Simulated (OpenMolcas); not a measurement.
## Fe⁴⁺: multiconfigurational calculation

- system: Fe⁴⁺, among 5 point charges of −1 e at 1.88 Å, trigonal bipyramid (D3h), axial distortion 1.07, whose field is part of the energies.
- method: state-averaged SS-CASPT2, IPEA shift 0.25, imaginary shift 0.1 hartree, closed shells 3s 3p correlated, active space 4 electrons in the shell 3d, basis ANO-RCC-VDZP, DKH2 scalar Hamiltonian, spin-orbit coupling by RASSI with atomic mean-field integrals (OpenMolcas)

Input file:
```
&GATEWAY
Coord
1

Fe 0.0 0.0 0.0
Basis=ANO-RCC-VDZP
Group=NoSym
NoMove
AngMom=0.0 0.0 0.0
AMFI
XField
5 Angstrom 0
1.880000 0.000000 0.000000 -1.000000
-0.940000 1.628128 0.000000 -1.000000
-0.940000 -1.628128 0.000000 -1.000000
0.000000 0.000000 2.011600 -1.000000
0.000000 0.000000 -2.011600 -1.000000
&SEWARD
&RASSCF
FileOrb=start.orb
Symmetry=1
Spin=5
nActEl=4 0 0
Inactive=9
Ras2=5
CIRoot=5 5 1
SDav=5
CIMx=300
Iter=120 100
PrWF=0.3
OrbListing=Nothing
MaxOrb=0
>>> COPY $Project.JobIph JOB001
&RASSCF
FileOrb=start.orb
Symmetry=1
Spin=3
nActEl=4 0 0
Inactive=9
Ras2=5
CIRoot=45 45 1
SDav=45
CIMx=300
Iter=120 100
PrWF=0.3
OrbListing=Nothing
MaxOrb=0
>>> COPY $Project.JobIph JOB002
&RASSCF
FileOrb=start.orb
Symmetry=1
Spin=1
nActEl=4 0 0
Inactive=9
Ras2=5
CIRoot=50 50 1
SDav=50
CIMx=300
Iter=120 100
PrWF=0.3
OrbListing=Nothing
MaxOrb=0
>>> COPY $Project.JobIph JOB003
&RASSI
NrOfJobIphs=3 5 45 50
1 2 3 4 5
1 2 3 4 5 6 7 8 9 10 11 12 13 14 15 16 17 18 19 20 21 22 23 24 25 26 27
28 29 30 31 32 33 34 35 36 37 38 39 40 41 42 43 44 45
1 2 3 4 5 6 7 8 9 10 11 12 13 14 15 16 17 18 19 20 21 22 23 24 25 26 27
28 29 30 31 32 33 34 35 36 37 38 39 40 41 42 43 44 45 46 47 48 49 50
IphNames
JOB001
JOB002
JOB003
EJob
SpinOrbit
DIPRint=1.0
SOCoupling=1000.0
Subsets=2
Property=9
'ANGMOM' 1 'ANGMOM' 2 'ANGMOM' 3 'MLTPL  1' 1 'MLTPL  1' 2 'MLTPL  1' 3
'AMFI' 1 'AMFI' 2 'AMFI' 3
SOProperty=3
'ANGMOM' 1 'ANGMOM' 2 'ANGMOM' 3
>>> COPY JOB001 $Project.JobIph
&CASPT2
Multistate=5 1 2 3 4 5
NoMult
Frozen=5
IPEA=0.25
Imaginary=0.1
MaxIter=60
WThr=0.0 0.3 0.05
PrWF=0.5
NoMix
>>> COPY JOB002 $Project.JobIph
&CASPT2
Multistate=45 1 2 3 4 5 6 7 8 9 10 11 12 13 14 15 16 17 18 19 20 21 22
23 24 25 26 27 28 29 30 31 32 33 34 35 36 37 38 39 40 41 42 43 44 45
NoMult
Frozen=5
IPEA=0.25
Imaginary=0.1
MaxIter=60
WThr=0.0 0.3 0.05
PrWF=0.5
NoMix
>>> COPY JOB003 $Project.JobIph
&CASPT2
Multistate=50 1 2 3 4 5 6 7 8 9 10 11 12 13 14 15 16 17 18 19 20 21 22
23 24 25 26 27 28 29 30 31 32 33 34 35 36 37 38 39 40 41 42 43 44 45 46
47 48 49 50
NoMult
Frozen=5
IPEA=0.25
Imaginary=0.1
MaxIter=60
WThr=0.0 0.3 0.05
PrWF=0.5
NoMix
```

The file start.orb holds starting orbitals from an earlier step. A driver script formed the levels outside the program, from RASSI's spin-orbit matrix and the CASPT2 energies (for multi-state variants, the effective Hamiltonian), averaged over the components of each term or state. The log and the time are those of the CASPT2 step.

Run as:
```bash
OMP_NUM_THREADS=1 MOLCAS_MEM=1689 MOLCAS_PROJECT=a pymolcas a.inp > a.log  # once for each step of the input, in one work folder
```

The program's output (extracts):
```
--- CASPT2 ---
Orbital specifications:
      -----------------------

      Symmetry species                           1
                                                 a
      Frozen orbitals                            5
      Inactive orbitals                          4
      Active orbitals                            5
      Secondary orbitals                        20
      Deleted orbitals                           0
      Number of basis functions                 34
Type of calculation                        SS-CASPT2
      Fock operator                              state-specific
      IPEA shift                                 0.25
      Real shift                                 0.00
      Imaginary shift                            0.10
      The input orbitals will be transformed to quasi-canonical
Reference energy:       -1272.9845547728
      E2 (Non-variational):      -0.2294053207
      Shift correction:          -0.0000472164
      E2 (Variational):          -0.2294525371
      Total energy:           -1273.2140073099
      Residual norm:              0.0000002444
      Reference weight:           0.96943
      Contributions to the CASPT2 correlation energy
      Active & Virtual Only:         -0.0247190400
      One Inactive Excited:          -0.1139335726
      Two Inactive Excited:          -0.0907527081
Reference energy:       -1272.9804529315
      E2 (Non-variational):      -0.2292639292
      Shift correction:          -0.0000470842
      E2 (Variational):          -0.2293110134
      Total energy:           -1273.2097639449
      Residual norm:              0.0000002399
      Reference weight:           0.96946
      Contributions to the CASPT2 correlation energy
      Active & Virtual Only:         -0.0246079805
      One Inactive Excited:          -0.1139223255
      Two Inactive Excited:          -0.0907336231
::    CASPT2 Root  1     Total energy:  -1273.21400731
::    CASPT2 Root  2     Total energy:  -1273.20976394
::    CASPT2 Root  3     Total energy:  -1273.20981581
::    CASPT2 Root  4     Total energy:  -1273.20859770
::    CASPT2 Root  5     Total energy:  -1273.20859774
--- CASPT2 ---
Orbital specifications:
      -----------------------

      Symmetry species                           1
                                                 a
      Frozen orbitals                            5
      Inactive orbitals                          4
      Active orbitals                            5
      Secondary orbitals                        20
      Deleted orbitals                           0
      Number of basis functions                 34
Type of calculation                        SS-CASPT2
      Fock operator                              state-specific
      IPEA shift                                 0.25
      Real shift                                 0.00
      Imaginary shift                            0.10
      The input orbitals will be transformed to quasi-canonical
Reference energy:       -1272.8621357172
      E2 (Non-variational):      -0.2304747398
      Shift correction:          -0.0000495851
      E2 (Variational):          -0.2305243249
      Total energy:           -1273.0926600421
      Residual norm:              0.0000001181
      Reference weight:           0.96905
      Contributions to the CASPT2 correlation energy
      Active & Virtual Only:         -0.0232347941
      One Inactive Excited:          -0.1220342146
      Two Inactive Excited:          -0.0852057310
Reference energy:       -1272.8621314884
      E2 (Non-variational):      -0.2304786761
      Shift correction:          -0.0000496068
      E2 (Variational):          -0.2305282828
      Total energy:           -1273.0926597712
      Residual norm:              0.0000001180
      Reference weight:           0.96904
      Contributions to the CASPT2 correlation energy
      Active & Virtual Only:         -0.0232366036
      One Inactive Excited:          -0.1220363189
      Two Inactive Excited:          -0.0852057536
::    CASPT2 Root  1     Total energy:  -1273.09266004
::    CASPT2 Root  2     Total energy:  -1273.09265977
::    CASPT2 Root  3     Total energy:  -1273.09346910
::    CASPT2 Root  4     Total energy:  -1273.09332224
::    CASPT2 Root  5     Total energy:  -1273.09123330
::    CASPT2 Root  6     Total energy:  -1273.09128745
::    CASPT2 Root  7     Total energy:  -1273.09034084
::    CASPT2 Root  8     Total energy:  -1273.09034067
::    CASPT2 Root  9     Total energy:  -1273.08972556
::    CASPT2 Root 10     Total energy:  -1273.08972564
::    CASPT2 Root 11     Total energy:  -1273.09008379
::    CASPT2 Root 12     Total energy:  -1273.09128881
::    CASPT2 Root 13     Total energy:  -1273.09087687
::    CASPT2 Root 14     Total energy:  -1273.09087671
::    CASPT2 Root 15     Total energy:  -1273.08463157
::    CASPT2 Root 16     Total energy:  -1273.08469536
::    CASPT2 Root 17     Total energy:  -1273.08373716
::    CASPT2 Root 18     Total energy:  -1273.08373792
::    CASPT2 Root 19     Total energy:  -1273.08245054
::    CASPT2 Root 20     Total energy:  -1273.08245104
::    CASPT2 Root 21     Total energy:  -1273.07755175
::    CASPT2 Root 22     Total energy:  -1273.07026667
::    CASPT2 Root 23     Total energy:  -1273.06998918
::    CASPT2 Root 24     Total energy:  -1273.07009574
::    CASPT2 Root 25     Total energy:  -1273.06877406
::    CASPT2 Root 26     Total energy:  -1273.06877404
::    CASPT2 Root 27     Total energy:  -1273.06626157
::    CASPT2 Root 28     Total energy:  -1273.06643688
::    CASPT2 Root 29     Total energy:  -1273.06482126
::    CASPT2 Root 30     Total energy:  -1273.06482122
--- CASPT2 ---
Orbital specifications:
      -----------------------

      Symmetry species                           1
                                                 a
      Frozen orbitals                            5
      Inactive orbitals                          4
      Active orbitals                            5
      Secondary orbitals                        20
      Deleted orbitals                           0
      Number of basis functions                 34
Type of calculation                        SS-CASPT2
      Fock operator                              state-specific
      IPEA shift                                 0.25
      Real shift                                 0.00
      Imaginary shift                            0.10
      The input orbitals will be transformed to quasi-canonical
Reference energy:       -1272.8029160564
      E2 (Non-variational):      -0.2318517383
      Shift correction:          -0.0000494782
      E2 (Variational):          -0.2319012165
      Total energy:           -1273.0348172729
      Residual norm:              0.0000000729
      Reference weight:           0.96887
      Contributions to the CASPT2 correlation energy
      Active & Virtual Only:         -0.0217213112
      One Inactive Excited:          -0.1286633664
      Two Inactive Excited:          -0.0814670608
Reference energy:       -1272.8029160439
      E2 (Non-variational):      -0.2320182266
      Shift correction:          -0.0000495683
      E2 (Variational):          -0.2320677949
      Total energy:           -1273.0349838388
      Residual norm:              0.0000000733
      Reference weight:           0.96882
      Contributions to the CASPT2 correlation energy
      Active & Virtual Only:         -0.0217348883
      One Inactive Excited:          -0.1288161702
      Two Inactive Excited:          -0.0814671682
::    CASPT2 Root  1     Total energy:  -1273.03481727
::    CASPT2 Root  2     Total energy:  -1273.03498384
::    CASPT2 Root  3     Total energy:  -1273.03308124
::    CASPT2 Root  4     Total energy:  -1273.03236672
::    CASPT2 Root  5     Total energy:  -1273.03236518
::    CASPT2 Root  6     Total energy:  -1273.03089201
::    CASPT2 Root  7     Total energy:  -1273.03093672
::    CASPT2 Root  8     Total energy:  -1273.03363909
::    CASPT2 Root  9     Total energy:  -1273.03362472
::    CASPT2 Root 10     Total energy:  -1273.03225939
::    CASPT2 Root 11     Total energy:  -1273.03238231
::    CASPT2 Root 12     Total energy:  -1273.03025613
::    CASPT2 Root 13     Total energy:  -1273.03025612
::    CASPT2 Root 14     Total energy:  -1273.03937070
::    CASPT2 Root 15     Total energy:  -1273.03938059
::    CASPT2 Root 16     Total energy:  -1273.03904685
::    CASPT2 Root 17     Total energy:  -1273.03887926
::    CASPT2 Root 18     Total energy:  -1273.03495976
::    CASPT2 Root 19     Total energy:  -1273.03495974
::    CASPT2 Root 20     Total energy:  -1273.03361092
::    CASPT2 Root 21     Total energy:  -1273.02883543
::    CASPT2 Root 22     Total energy:  -1273.02882962
::    CASPT2 Root 23     Total energy:  -1273.02385047
::    CASPT2 Root 24     Total energy:  -1272.99114680
::    CASPT2 Root 25     Total energy:  -1272.98942770
::    CASPT2 Root 26     Total energy:  -1272.98947754
::    CASPT2 Root 27     Total energy:  -1272.98547874
::    CASPT2 Root 28     Total energy:  -1272.98547878
::    CASPT2 Root 29     Total energy:  -1272.95822851
::    CASPT2 Root 30     Total energy:  -1272.95822315
```

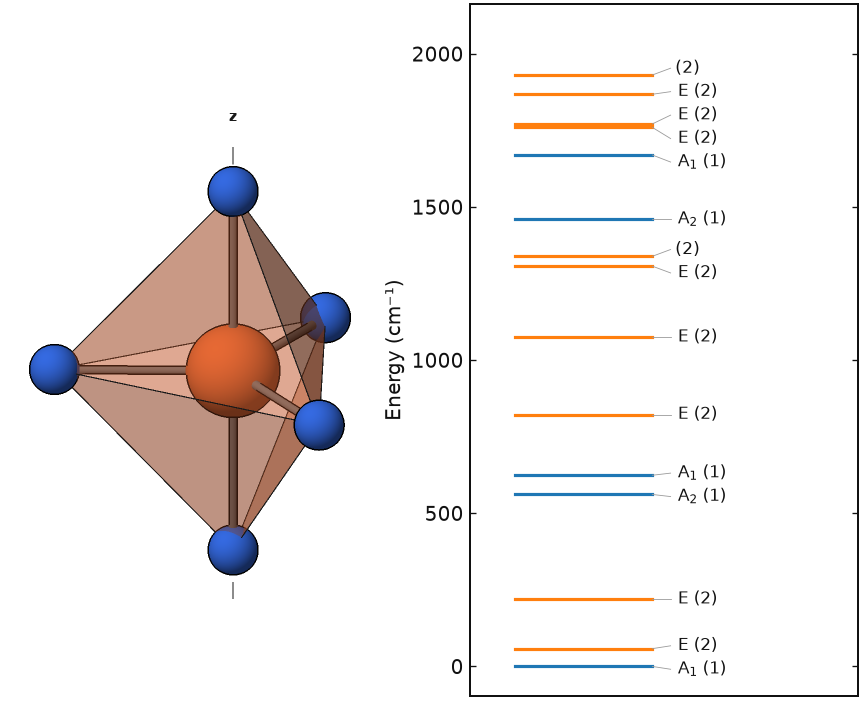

Fig. 1: Fe⁴⁺ (3d⁴) among 5 point charges of −1 e at 1.88 Å, arranged as: trigonal bipyramid (D3h), axial distortion 1.07, with its levels. Labels give the representation in O, Td, D4 or D3 as the site allows (double group for half-integer spin) where it could be assigned and, in brackets, the degeneracy; spin-free states, where drawn, share the zero of the spin-orbit levels. The ground level is A₁, non-degenerate, 100 % from states of spin multiplicity 5. The next level lies at 58 cm⁻¹ (E).

Results in brief:

```tsv
quantity	value
outcome	converged
energy of the lowest spin-free term	−1273.21401 hartree
energy of the lowest spin-orbit level	−1273.21554 hartree
CASPT2 correlation energy	−0.2295 hartree
largest spread among components of a term	63.2 cm⁻¹
lowest reference weight	0.958
hardware	1 thread of AMD EPYC (Zen 5), 64 GiB of memory available, shared host
wall time	4 s
```

Notes:

The components of ¹E, which symmetry makes degenerate, are split by 63 cm⁻¹ in CASPT2. This is an artefact; the levels of such states rest on averages and are uncertain by about as much. Limits: point charges lack covalency, field too small at true ligand charges; small active space favours high spin, ground spin may be wrong.
